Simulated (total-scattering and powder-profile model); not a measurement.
# When intensities mislead: texture in Cs₃O

Cs₃O, hexagonal, space group P6₃/mcm (No. 193), with a = 8.780 Å and c = 7.520 Å. The lines were simulated for Cu Kα₁ and Kα₂ radiation, once for crystallites that point in all directions alike and once for a sample with a preferred orientation. Lines that stand closer than their width are drawn as one, and each pattern is scaled to its own strongest.

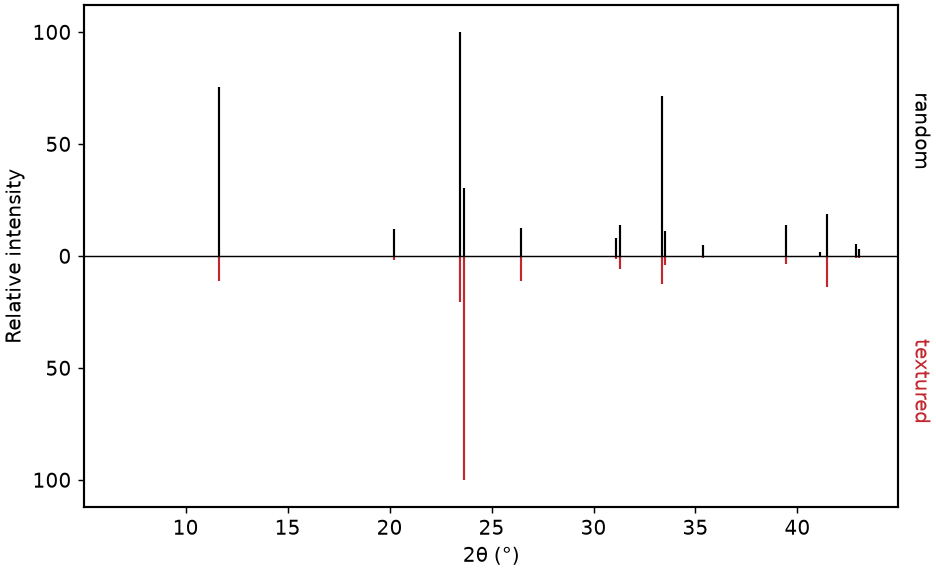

The clearest sign is the peak at 23.4°, (111): 100 % of the strongest in the random powder, 21 % in the textured one. The texture follows the March–Dollase function with parameter 0.5, under 1: crystallites lie mostly with (001) planes parallel to the sample's surface, as plates do, and reflections of planes near to them gain. All lines stay in place. Only the intensities mislead, for instance when they are used to find atomic positions or phase fractions.
